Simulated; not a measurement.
**NaCl (Fm-3m): Na_i (8-fold void), q = 0**

How does the lattice of NaCl (Fm-3m) respond to Na_i (8-fold void) at charge 0, and which states lie at the filling edge? The model is a cell of 54 host atoms with 1 Na put in.

Calculated with an electronic-structure code; plane-wave PAW DFT, PBEsol; relaxation and single points of a defect supercell.

### 1. The starting structure

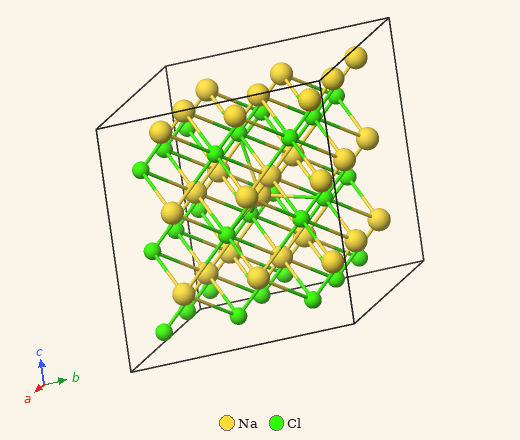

The cell as given, slightly off an axis (sodium yellow, chlorine green). Bonds to atoms that aren't drawn are left out.

The cell holds 55 atoms: 28 Na and 27 Cl. Cell: a = 11.883 Å, b = 11.883 Å, c = 11.883 Å, α = 60.0°, β = 60.0°, γ = 60.0°. It derives from NaCl (space group Fm-3m). Nearest the centre at fractional (0.250, 0.250, 0.917): Na55 at 0.00 Å, Na25 at 2.43 Å, Cl2 at 2.43 Å, Na19 at 2.43 Å, Na7 at 2.43 Å, Cl12 at 2.43 Å, Cl24 at 2.43 Å, Na29 at 2.43 Å.

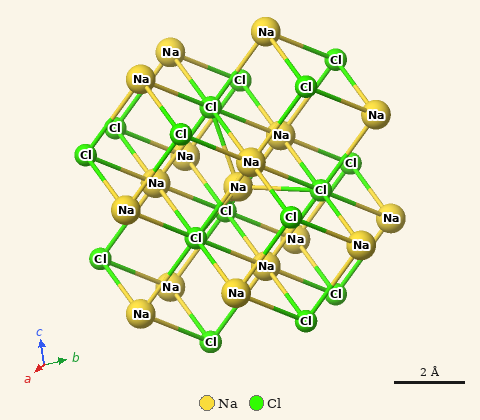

The atoms within 5 Å of the centre.

Known beforehand: the electronic dielectric constant, 2.56, and the static one, 6.02, from a response run on this crystal (DFPT, PBEsol) at that run's own cell.

The cell's shortest repeat is 11.9 Å.

The total moment is held at 1 μB.

### 2. Geometry, PBEsol

Random displacements of about 0.05 Å break the site symmetry at the start, so that the relaxation can reach a distorted minimum if there is one. Forces are taken at one point at (¼, ¼, ¼). The electron count is odd, so at least one spin is unpaired; this run locks the moment at 1 μB.

Input file q0_M1.relax/input.yaml:

```yaml
crystal:
  lattice:
    - [0.0, 8.4028819, 8.4028819]
    - [8.4028819, 0.0, 8.4028819]
    - [8.4028819, 8.4028819, 0.0]
  atoms:
    - { symbol: Na, position: [0.0, 0.0, 0.0] }
    - { symbol: Cl, position: [0.16666667, 0.16666667, 0.16666667] }
    - { symbol: Na, position: [0.0, 0.0, 0.33333333] }
    - { symbol: Cl, position: [0.16666667, 0.16666667, 0.5] }
    - { symbol: Na, position: [0.0, 0.0, 0.66666667] }
    - { symbol: Cl, position: [0.16666667, 0.16666667, 0.83333333] }
    - { symbol: Na, position: [0.0, 0.33333333, 0.0] }
    - { symbol: Cl, position: [0.16666667, 0.5, 0.16666667] }
    - { symbol: Na, position: [0.0, 0.33333333, 0.33333333] }
    - { symbol: Cl, position: [0.16666667, 0.5, 0.5] }
    - { symbol: Na, position: [0.0, 0.33333333, 0.66666667] }
    - { symbol: Cl, position: [0.16666667, 0.5, 0.83333333] }
    - { symbol: Na, position: [0.0, 0.66666667, 0.0] }
    - { symbol: Cl, position: [0.16666667, 0.83333333, 0.16666667] }
    - { symbol: Na, position: [0.0, 0.66666667, 0.33333333] }
    - { symbol: Cl, position: [0.16666667, 0.83333333, 0.5] }
    - { symbol: Na, position: [0.0, 0.66666667, 0.66666667] }
    - { symbol: Cl, position: [0.16666667, 0.83333333, 0.83333333] }
    - { symbol: Na, position: [0.33333333, 0.0, 0.0] }
    - { symbol: Cl, position: [0.5, 0.16666667, 0.16666667] }
    - { symbol: Na, position: [0.33333333, 0.0, 0.33333333] }
    - { symbol: Cl, position: [0.5, 0.16666667, 0.5] }
    - { symbol: Na, position: [0.33333333, 0.0, 0.66666667] }
    - { symbol: Cl, position: [0.5, 0.16666667, 0.83333333] }
    - { symbol: Na, position: [0.33333333, 0.33333333, 0.0] }
    - { symbol: Cl, position: [0.5, 0.5, 0.16666667] }
    - { symbol: Na, position: [0.33333333, 0.33333333, 0.33333333] }
    - { symbol: Cl, position: [0.5, 0.5, 0.5] }
    - { symbol: Na, position: [0.33333333, 0.33333333, 0.66666667] }
    - { symbol: Cl, position: [0.5, 0.5, 0.83333333] }
    - { symbol: Na, position: [0.33333333, 0.66666667, 0.0] }
    - { symbol: Cl, position: [0.5, 0.83333333, 0.16666667] }
    - { symbol: Na, position: [0.33333333, 0.66666667, 0.33333333] }
    - { symbol: Cl, position: [0.5, 0.83333333, 0.5] }
    - { symbol: Na, position: [0.33333333, 0.66666667, 0.66666667] }
    - { symbol: Cl, position: [0.5, 0.83333333, 0.83333333] }
    - { symbol: Na, position: [0.66666667, 0.0, 0.0] }
    - { symbol: Cl, position: [0.83333333, 0.16666667, 0.16666667] }
    - { symbol: Na, position: [0.66666667, 0.0, 0.33333333] }
    - { symbol: Cl, position: [0.83333333, 0.16666667, 0.5] }
    - { symbol: Na, position: [0.66666667, 0.0, 0.66666667] }
    - { symbol: Cl, position: [0.83333333, 0.16666667, 0.83333333] }
    - { symbol: Na, position: [0.66666667, 0.33333333, 0.0] }
    - { symbol: Cl, position: [0.83333333, 0.5, 0.16666667] }
    - { symbol: Na, position: [0.66666667, 0.33333333, 0.33333333] }
    - { symbol: Cl, position: [0.83333333, 0.5, 0.5] }
    - { symbol: Na, position: [0.66666667, 0.33333333, 0.66666667] }
    - { symbol: Cl, position: [0.83333333, 0.5, 0.83333333] }
    - { symbol: Na, position: [0.66666667, 0.66666667, 0.0] }
    - { symbol: Cl, position: [0.83333333, 0.83333333, 0.16666667] }
    - { symbol: Na, position: [0.66666667, 0.66666667, 0.33333333] }
    - { symbol: Cl, position: [0.83333333, 0.83333333, 0.5] }
    - { symbol: Na, position: [0.66666667, 0.66666667, 0.66666667] }
    - { symbol: Cl, position: [0.83333333, 0.83333333, 0.83333333] }
    - { symbol: Na, position: [0.25, 0.25, 0.916667] }
  host:
    repeats: [3, 3, 3]
    atoms:
      - { symbol: Na, position: [0.0, 0.0, 0.0] }
      - { symbol: Cl, position: [0.5, 0.5, 0.5] }
basis:
  ecutwfc: 420
  xc_grid: 2
hamiltonian:
  xc: pbesol
  pseudopotentials: { kind: paw, paw: { folder: soft_1 }, xc_functional: pbe }
kpoints:
  mp_grid: { grid: [1, 1, 1], shift: [0.25, 0.25, 0.25] }
magnetization:
  spin_polarized: true
  initial_magnetization: 1
  spin_locking: { lock_magnetization: hard }
scf:
  occupations: { method: fixed }
  max_iter: 80
output:
  forces: true
  charged_corrections:
    epsilon: 2.56
    static_epsilon: 6.02
    defect_position: [0.25, 0.25, 0.916667]
relax:
  f_tol: 0.02
  max_steps: 80
  random_displacement: { amplitude: 0.05, seed: 8463 }
checkpoint:
  write: "../q0_M1.relax.run"
  compress: false
  write_wavefunctions: true
  write_every: 100000
```

Started as:

```
$ dft run input.yaml --threads 4 --pin off --max-ram 7536MiB --backend cpu --events-out ev --progress --plain --runs-dir out
```

Numbers of over 12 decimals in the logs are rounded to 6 here.

The log of the run:

```text
[... repeated set-up lines and file paths are left out, and long positions are rounded to six places ...]
Engine: dft, aarch64-unknown-linux-gnu
Pseudopotentials: kind: paw
Pseudopotential: Na, paw, valence charge 9, recommended cutoff 420 eV (normal), soft_1/Na.paw
Pseudopotential: Cl, paw, valence charge 7, recommended cutoff 420 eV (normal), soft_1/Cl.paw
Functional definition: PBEsol
  exchange = pbesol_x
  correlation = pbesol_c
Crystal: 55 atoms, lattice volume = 1186.628 Å³
Basis set: ecut = 420 eV, 23289 PW (Γ), exchange–correlation on 160×160×160 points (8 copies of the dense FFT grid, shifted against one another)
Bands: 276, of which v1, the nominal top of the filled ones, is band 221 counted from 1 (220 counted from 0)
Symmetry: 1 space group operations
k-points: 1
Non-local potential: Na, projectors of the file, l = 0: 3, l = 1: 2, l = 2: 1
Non-local potential: Cl, projectors of the file, l = 0: 2, l = 1: 2, l = 2: 1
PAW form: soft (Blöchl's): semilocal exchange-correlation on the pseudo side does not see the compensation charge
PAW frozen core: Na, regenerated for the run's functional, and the local potential with it (the file was generated under x = pbe(κ = 0.804, μ = 0.219515), c = pbe(β = 0.066725))
PAW frozen core: Cl, regenerated for the run's functional, and the local potential with it (the file was generated under x = pbe(κ = 0.804, μ = 0.219515), c = pbe(β = 0.066725))
PAW one-centre angular grid: Na, 110 points (default); XC on 64 Gauss nodes
PAW one-centre angular grid: Cl, 110 points (default); XC on 64 Gauss nodes
Initial density: superposition of atomic densities (chi_scale 0.1, normalization cell, long waves kept (reshape's long-wave potential 0.26 eV rms))
Starting moments: Σ|m| = 1 μB on 55 of 55 sites
Initial wavefunctions: pseudopotential atomic-orbital guess
Functional: x = pbesol(κ = 0.804, μ = 0.123457), c = pbesol(β = 0.046)
SCF iter   1: F=—  HF=-70088.536735 eV  |F-HF|=—  |Δ(HF+E_count)|=         —  Δρ=3.87e-2 (↑3.66e-2 ↓3.87e-2)  dr2=6.18e1  dr2_m=2.21e-2  M=1.000 μB ∫|m|=1.001 μB  β_m=0.30  ethr=3.10e-3  ⟨swp⟩=6.0  Hψ=1604  notcnv=0  defer=102
preconditioner: auto → Resta (q_TF=auto, 2.313 Å⁻¹)  ε∞=3.6  [insulator: Δε(μ)=1.212 eV  Ē_g=8.577 eV  n_scr=258 (ndim 8)  ℏωp=13.8 eV  f_vac=0.000  ε∞_Penn≈3.6]
spin=Collinear: Resta preconditioning applied to the charge; magnetization (m = ρ↑ − ρ↓) channel mixes plain (no charge-response kernel on spin).
SCF iter   2: F=—  HF=-70070.544458 eV  |F-HF|=—  |Δ(HF+E_count)|=    1.80e1  Δρ=2.27e-2 (↑2.13e-2 ↓2.27e-2)  dr2=2.42e1  dr2_m=9.61e-3  M=1.000 μB ∫|m|=1.003 μB  β_m=0.52  ethr=3.10e-3  ⟨swp⟩=3.0  Hψ=993  notcnv=0  defer=102
SCF iter   3: F=—  HF=-70059.916674 eV  |F-HF|=—  |Δ(HF+E_count)|=    1.06e1  Δρ=4.55e-3 (↑4.46e-3 ↓4.55e-3)  dr2=1.22e0  dr2_m=7.65e-4  M=1.000 μB ∫|m|=1.023 μB  β_m=0.76  ethr=3.10e-3  ⟨swp⟩=4.0  Hψ=1496  notcnv=0  defer=105
SCF iter   4: F=—  HF=-70059.489265 eV  |F-HF|=—  |Δ(HF+E_count)|=   4.27e-1  Δρ=1.16e-3 (↑1.12e-3 ↓1.16e-3)  dr2=8.52e-2  dr2_m=3.85e-5  M=1.000 μB ∫|m|=1.037 μB  β_m=0.75  ethr=2.76e-4  ⟨swp⟩=3.5  Hψ=1066  notcnv=0  defer=107
SCF iter   5: F=—  HF=-70059.474197 eV  |F-HF|=—  |Δ(HF+E_count)|=   1.51e-2  Δρ=3.92e-4 (↑3.70e-4 ↓3.92e-4)  dr2=7.86e-3  dr2_m=6.55e-6  M=1.000 μB ∫|m|=1.038 μB  β_m=0.86  ethr=1.93e-5  ⟨swp⟩=3.5  Hψ=974  notcnv=0  defer=107
SCF iter   6: F=—  HF=-70059.479697 eV  |F-HF|=—  |Δ(HF+E_count)|=   5.50e-3  Δρ=8.70e-5 (↑8.70e-5 ↓8.55e-5)  dr2=3.50e-4  dr2_m=3.93e-7  M=1.000 μB ∫|m|=1.039 μB  β_m=0.93  ethr=1.78e-6  ⟨swp⟩=2.0  Hψ=745  notcnv=0  defer=107
SCF iter   7: F=—  HF=-70059.480254 eV  |F-HF|=—  |Δ(HF+E_count)|=   5.57e-4  Δρ=1.90e-5 (↑1.85e-5 ↓1.90e-5)  dr2=9.94e-6  dr2_m=2.29e-8  M=1.000 μB ∫|m|=1.039 μB  β_m=0.96  ethr=7.94e-8  ⟨swp⟩=2.0  Hψ=897  notcnv=0  defer=107
SCF iter   8: F=-70059.480268 eV  HF=-70059.480269 eV  |F-HF|=4.35e-7  |Δ(HF+E_count)|=   1.44e-5  Δρ=7.88e-6 (↑7.88e-6 ↓7.70e-6)  dr2=1.30e-6  dr2_m=8.92e-10  M=1.000 μB ∫|m|=1.039 μB  ethr=2.25e-9  ⟨swp⟩=4.5  Hψ=1537  notcnv=0
SCF 1 converged in 8 iterations: F = -70059.480268 eV  dr2 = 1.30e-6
  greatest PAW one-centre occupation: 0.999 electrons in one spin orbital (limit 2), on the Na atom at site 54 (counted from 0), in its partial waves of l = 0
relax step   1: F+E_penalty+E_count = -70059.48026810 eV  Δ(F+E_penalty+E_count) = +0.000e0 eV  max|allowed force component| = 1.010e0 eV/Å  Δτ_max = 0.0000 Å  (8 SCF iters, dr2 threshold 1.00e-5 eV, accepted)
[... the SCF cycles and remarks between the steps are left out from here to the last step ...]
relax step   2: F+E_penalty+E_count = -70060.35872438 eV  Δ(F+E_penalty+E_count) = -8.785e-1 eV  max|allowed force component| = 6.069e-1 eV/Å  Δτ_max = 0.1455 Å  (6 SCF iters, dr2 threshold 6.38e-5 eV, accepted)
relax step   3: F+E_penalty+E_count = -70060.87791237 eV  Δ(F+E_penalty+E_count) = -5.192e-1 eV  max|allowed force component| = 2.166e-1 eV/Å  Δτ_max = 0.2000 Å  (6 SCF iters, dr2 threshold 2.30e-5 eV, accepted)
relax step   4: F+E_penalty+E_count = -70060.97978825 eV  Δ(F+E_penalty+E_count) = -1.019e-1 eV  max|allowed force component| = 2.541e-2 eV/Å  Δτ_max = 0.1322 Å  (6 SCF iters, dr2 threshold 5.98e-6 eV, accepted)
SCF iter   1: F=—  HF=-70060.983943 eV  |F-HF|=—  |Δ(HF+E_count)|=         —  Δρ=4.60e-4 (↑4.22e-4 ↓4.60e-4)  dr2=7.13e-3  dr2_m=6.18e-6  M=1.000 μB ∫|m|=1.039 μB  β_m=0.30  ethr=1.71e-5  ⟨swp⟩=5.0  Hψ=1194  notcnv=0  defer=107
SCF iter   2: F=—  HF=-70060.982326 eV  |F-HF|=—  |Δ(HF+E_count)|=   1.62e-3  Δρ=3.28e-4 (↑3.00e-4 ↓3.28e-4)  dr2=3.61e-3  dr2_m=3.02e-6  M=1.000 μB ∫|m|=1.039 μB  β_m=0.65  ethr=1.62e-6  ⟨swp⟩=1.0  Hψ=590  notcnv=0  defer=107
SCF iter   3: F=—  HF=-70060.980761 eV  |F-HF|=—  |Δ(HF+E_count)|=   1.57e-3  Δρ=3.54e-5 (↑3.54e-5 ↓3.52e-5)  dr2=8.77e-5  dr2_m=6.81e-8  M=1.000 μB ∫|m|=1.039 μB  β_m=0.82  ethr=8.20e-7  ⟨swp⟩=2.0  Hψ=901  notcnv=0  defer=107
SCF iter   4: F=—  HF=-70060.981644 eV  |F-HF|=—  |Δ(HF+E_count)|=   8.83e-4  Δρ=1.54e-5 (↑1.54e-5 ↓1.54e-5)  dr2=1.92e-5  dr2_m=8.90e-9  M=1.000 μB ∫|m|=1.039 μB  β_m=0.74  ethr=1.99e-8  ⟨swp⟩=3.0  Hψ=677  notcnv=0  defer=106
SCF iter   5: F=—  HF=-70060.981639 eV  |F-HF|=—  |Δ(HF+E_count)|=   5.15e-6  Δρ=5.23e-6 (↑5.18e-6 ↓5.23e-6)  dr2=2.17e-6  dr2_m=1.16e-9  M=1.000 μB ∫|m|=1.039 μB  β_m=0.87  ethr=4.35e-9  ⟨swp⟩=2.0  Hψ=837  notcnv=0  defer=106
SCF iter   6: F=-70060.981638 eV  HF=-70060.981638 eV  |F-HF|=1.07e-8  |Δ(HF+E_count)|=   4.58e-7  Δρ=8.34e-7 (↑8.34e-7 ↓8.18e-7)  dr2=5.11e-8  dr2_m=3.90e-11  M=1.000 μB ∫|m|=1.039 μB  ethr=2.27e-11  ⟨swp⟩=3.0  Hψ=2223  notcnv=0
SCF 5 converged in 6 iterations: F = -70060.981638 eV  dr2 = 5.11e-8
relax step   5: F+E_penalty+E_count = -70060.98163836 eV  Δ(F+E_penalty+E_count) = -1.850e-3 eV  max|allowed force component| = 2.165e-3 eV/Å  Δτ_max = 0.0196 Å  (6 SCF iters, accepted)
NSCF: frozen V_eff on 1 k-points
the band table was solved once a step of the walk had ended and its energy, with any forces and stress, was formed, with the checks that follow a solve (2618 applications of the Hamiltonian). They found nothing against the state; [...]
SCF converged after 6 iterations
Stability checked in part: among states of this total moment the steps that led to this state did not find it unstable. No probe was made; neither looks for a lower state of another moment (fixed_total_moment; see scf.lower_state_search)
Magnetization: 1.0000 μB (221.0000 up, 220.0000 down)
Absolute magnetization: 1.0393 μB (∫|ρ↑−ρ↓|, with the PAW one-centre terms)
Spin contamination: 0.0004 ħ² per cell (⟨S²⟩ above its minimum at these occupations)
Per-site moments (μB) at R_I (Å): [(0.00622408, 1.138967), (0.00509911, 1.036756), (0.00656772, 1.139367), [... 52 left out ...]
Free energy (F): -70060.981638 eV
Harris-Foulkes:  -70060.981638 eV  (|F-HF|=1.07e-8)
Internal energy: -70060.981638 eV  (E = F + TS)
E sigma→0 (E₀):  -70060.981638 eV
Fermi energy:    6.373354 (↑ 6.373354, ↓ 1.251997) eV
--- Per-component energies (eV) ---
  E_band       = -6430.571127
  E_kinetic    = 7325.327379
  E_local      = -46388.012984  (includes V_loc(G=0)·N_el)
  E_nonlocal   = 8662.699181
  E_hartree    = 15636.364205
  E_xc         = -3915.082778
  E_vxc        = -4482.157854  (∫ρ·V_xc dr)
  E_paw        = -25263.421018  (= ΣΔE_a)
  E_vpaw       = -2821.166534  (= ΣTr[D̂ρ^β])
  E_aug_tail   = 0.003638  (compensation charges beyond the density's cutoff)
  E_ewald      = -26122.508358
  E_core_change = 3.649096  (= ΣΔE_core)
  E_smearing   = -0.000000  (= −TS)
  E_closure    = 0.000000  (closes the sum)
  Σ components = -70060.981638   (vs F -70060.981638, Δ=0.00e0)
--- Forces (eV/Å), atoms counted from 1 ---
  atom   1  Na     0.00007370    -0.00014771     0.00018852
  atom   2  Cl     0.00005106    -0.00029396     0.00071703
  [... 3 atoms left out ...]
  atom   6  Cl     0.00003489     0.00014697     0.00057283
  atom   7  Na     0.00162049    -0.00171076    -0.00158547
  [... 4 atoms left out ...]
  atom  12  Cl    -0.00008673     0.00002973    -0.00081632
  [... 6 atoms left out ...]
  atom  19  Na    -0.00166000     0.00149654    -0.00160260
  atom  20  Cl     0.00031435     0.00022989     0.00008660
  [... 3 atoms left out ...]
  atom  24  Cl     0.00044620     0.00027135    -0.00066693
  atom  25  Na     0.00185247     0.00174664     0.00149135
  [... 3 atoms left out ...]
  atom  29  Na    -0.00197035    -0.00216548     0.00179060
  [... 25 atoms left out ...]
  atom  55  Na    -0.00054199     0.00061036     0.00063933
  max |Σ_I F_I| component: 4.63e-6 eV/Å
--- Band table (eV) ---
  k-point 0 ↑: bands = ["-47.9367", "-47.6519", "-47.6505", "-47.6495", [... 268 left out ...] "11.0453", "11.0758", "11.1804", "11.2023"]
  k-point 0 ↓: bands = ["-47.9307", "-47.6468", "-47.6452", "-47.6442", [... 268 left out ...] "11.1066", "11.1351", "11.2419", "11.2618"]
--- Relaxed structure (5 steps of the walk, 5 accepted, 0 SCFs on fresh bases) ---
  F+E_penalty+E_count = -70060.98163836 eV   max|allowed force component| = 2.165e-3 eV/Å
  atoms:
    - { symbol: Na, position: [-0.002812, -0.002950, 0.002099] }
    - { symbol: Cl, position: [0.163529, 0.163372, 0.176345] }
    [... 3 atoms left out ...]
    - { symbol: Cl, position: [0.163380, 0.163270, 0.830945] }
    - { symbol: Na, position: [-0.044246, 0.347776, 0.015415] }
    [... 4 atoms left out ...]
    - { symbol: Cl, position: [0.163657, 0.508734, 0.830974] }
    [... 6 atoms left out ...]
    - { symbol: Na, position: [0.347890, -0.044269, 0.015392] }
    - { symbol: Cl, position: [0.503588, 0.162541, 0.171026] }
    [... 3 atoms left out ...]
    - { symbol: Cl, position: [0.508716, 0.163566, 0.830970] }
    - { symbol: Na, position: [0.347828, 0.347711, 0.015128] }
    [... 3 atoms left out ...]
    - { symbol: Na, position: [0.347987, 0.347766, 0.623371] }
    [... 25 atoms left out ...]
    - { symbol: Na, position: [0.249620, 0.249683, 0.917312] }
```

Elapsed: 1.7 min, on 4 threads of Arm Neoverse V2, shared host; peak memory 3.4 GiB; 6.8 min of CPU time.

The steps of the relaxation:

| step | energy less that of the first step (eV) | largest force component (eV/Å) |
| --- | --- | --- |
| 1 | 0.0000 | 1.0101 |
| 2 | -0.8785 | 0.6069 |
| 3 | -1.3976 | 0.2166 |
| 4 | -1.4995 | 0.0254 |
| 5 | -1.5014 | 0.0022 |

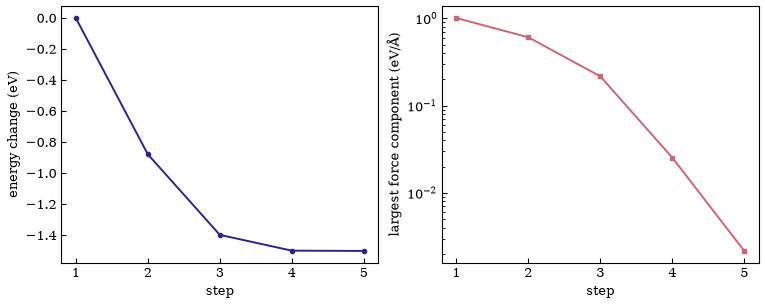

Energy and largest force along the relaxation.

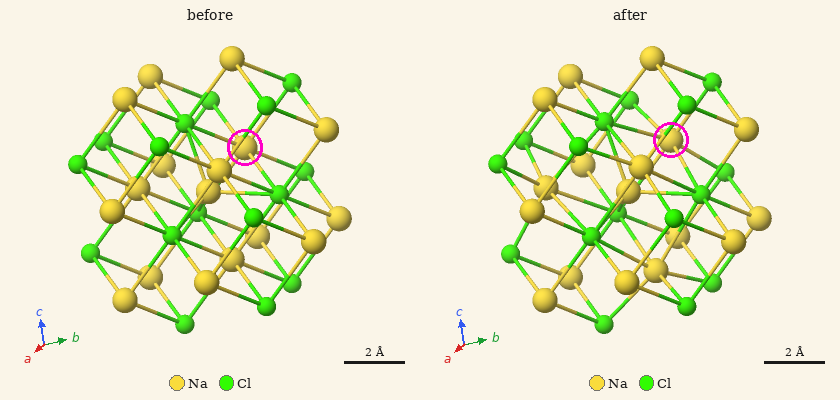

Before and after: the atoms that start within 5 Å of the centre. Na7, which moves most, is ringed if it is among them.

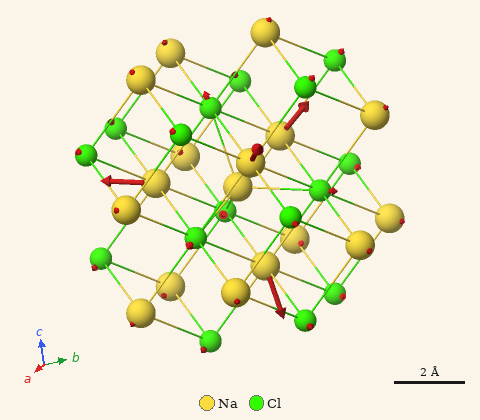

Displacements in the relaxation from the typed sites near the centre, exaggerated, the mean shift taken out; the longest in the cell stands for 0.43 Å.

The atoms that moved most (Å, from the sites as typed, ahead of the random displacement, the mean shift of all atoms taken out):

| atom | dx | dy | dz | length |
| --- | --- | --- | --- | --- |
| Na7 | 0.248 | -0.247 | -0.247 | 0.428 |
| Na19 | -0.246 | 0.247 | -0.246 | 0.427 |
| Na29 | -0.246 | -0.245 | 0.248 | 0.426 |
| Na25 | 0.245 | 0.245 | 0.246 | 0.424 |
| Cl6 | -0.052 | -0.052 | -0.053 | 0.091 |
| Cl2 | 0.050 | 0.051 | -0.051 | 0.088 |
| Cl12 | 0.050 | -0.049 | 0.051 | 0.087 |
| Cl24 | -0.049 | 0.049 | 0.050 | 0.086 |

The largest force component ends at 0.0022 eV/Å, within the tolerance of 0.02 eV/Å. The energy fell by 1.50 eV, counted from the randomly displaced start.

Neighbours of Na55 at the end:

| atom | distance (Å) |
| --- | --- |
| Cl6 | 2.513 |
| Cl2 | 2.513 |
| Cl12 | 2.514 |
| Cl24 | 2.514 |
| Na7 | 2.851 |
| Na29 | 2.852 |
| Na19 | 2.852 |
| Na25 | 2.853 |

(Continued in part 2 of 2.)

[Logs are printed without paths, hosts, clocks, repeated set-up lines and the standing remarks that a program may print on its own settings, such as how far it seeks lower states.]

[Hosts, paths, dates, database ids (printed as entryN), source tags and the programs' standing remarks are cut or masked in the printed files.]

[A defect's name tells the site on which it was built; relaxed atoms can leave that site.]

[For some hosts the program warned that the k-mesh of the response run may be too coarse for force constants and the static dielectric constant; such warnings are not shown here.]
